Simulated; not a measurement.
# Charge states of W_Hf in HfO₂

W on a Hf site (W_Hf) in HfO₂ (P2₁/c), in a supercell of 96 atoms. The total energies were computed with r²SCAN. Formation energies are given with chemical potentials of the pure elements. For Hf that is the Hf-rich limit. Other conditions shift all charge states alike, by an amount that depends on the compounds of W too. Each straight piece belongs to one charge state, whose charge is the slope; dots mark the transition levels.

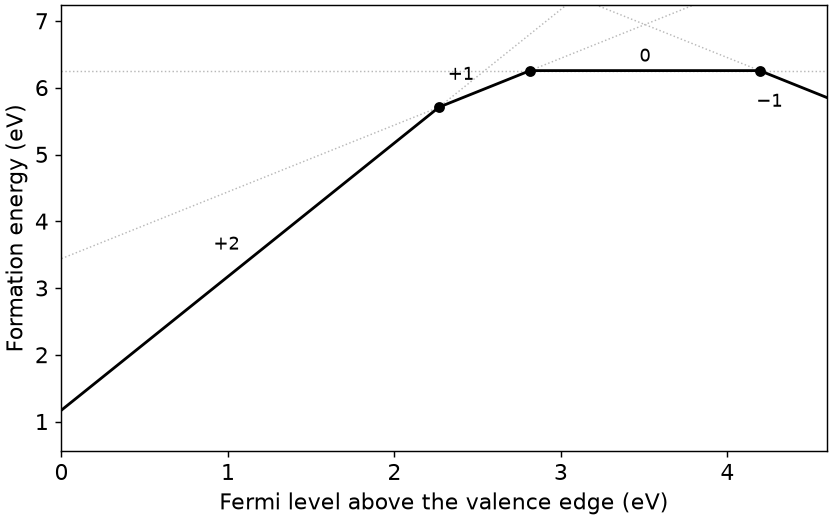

From the valence edge to the conduction edge the lowest charge state goes +2 → +1 → 0 → −1. The transition levels are ε(+2/+1) = 2.27 eV, ε(+1/0) = 2.82 eV and ε(0/−1) = 4.19 eV above the valence edge.

Charge states from +2 to −1 were run. The corrections for finite cell size reach 0.22 eV. The gap is 4.60 eV in r²SCAN, as a rule still less than the measured one. The chemical potential of W is that of the pure element; where a compound with the host's elements holds it more firmly, the true limit is lower, which raises all these energies alike and leaves the levels alone.

Wall times in the study that this comes from, which may hold more runs than are used here, on shared hosts:

| run | level | formula | atoms | charge | k-mesh | cutoff | hardware | runs | wall time |
| --- | --- | --- | --- | --- | --- | --- | --- | --- | --- |
| cell relaxation | r2SCAN | HfO2 | 12 | 0 | 6×6×6 | 500 eV | 1 × NVIDIA GB200 with 32 threads of Arm Neoverse V2 | 1 | 6.6 s |
| relaxation of atoms | r2SCAN | HfO2 | 96 | 0 | 1×1×1 | 500 eV | 1 × NVIDIA GB200 with 32 threads of Arm Neoverse V2 | 2 | 2.6 to 4.4 s each |
| SCF | r2SCAN | HfO2 | 12 | 0 | 6×6×6 | 500 eV | 1 × NVIDIA GB200 with 32 threads of Arm Neoverse V2 | 1 | 2.1 s |
| SCF | r2SCAN | HfO2 | 96 | 0 | 1×1×1 | 500 eV | 1 × NVIDIA GB200 with 32 threads of Arm Neoverse V2 | 1 | 1.9 s |
| relaxation of atoms | r2SCAN, spin-polarised | Hf31WO64 | 96 | -1 to +1 | 1×1×1 | 500 eV | 1 × NVIDIA GB200 with 32 threads of Arm Neoverse V2 | 4 | 10 to 16 s each |
| relaxation of atoms | r2SCAN | Hf31WO64 | 96 | 0 to +2 | 1×1×1 | 500 eV | 1 × NVIDIA GB200 with 32 threads of Arm Neoverse V2 | 2 | 9.4 to 14 s each |
| relaxation of atoms | r2SCAN | HfO2 | 24 | 0 | 1×2×2 | 500 eV | 1 × NVIDIA GB200 with 32 threads of Arm Neoverse V2 | 1 | 2.5 s |
| SCF and fields at the nuclei, from a saved state | r2SCAN, spin-polarised | Hf31WO64 | 96 | -1 to +1 | 2×2×2 | 500 eV | 1 × NVIDIA GB200 with 32 threads of Arm Neoverse V2 | 4 | 15 to 16 s each |
| SCF, from a saved state | r2SCAN | Hf31WO64 | 96 | 0 to +2 | 2×2×2 | 500 eV | 1 × NVIDIA GB200 with 32 threads of Arm Neoverse V2 | 2 | 6.3 to 6.6 s each |
| SCF and bands | r2SCAN | HfO2 | 24 | 0 | 2×4×4 | 500 eV | 1 × NVIDIA GB200 with 32 threads of Arm Neoverse V2 | 1 | 6.8 s |
| place-levels (post-processing) | r2SCAN | Hf31WO64 | 96 | 0 | – | – | 32 threads of Arm Neoverse V2 | 1 | 0.4 s |

Each time is that of one step. Some steps read the files of earlier runs, which need not all be listed here.
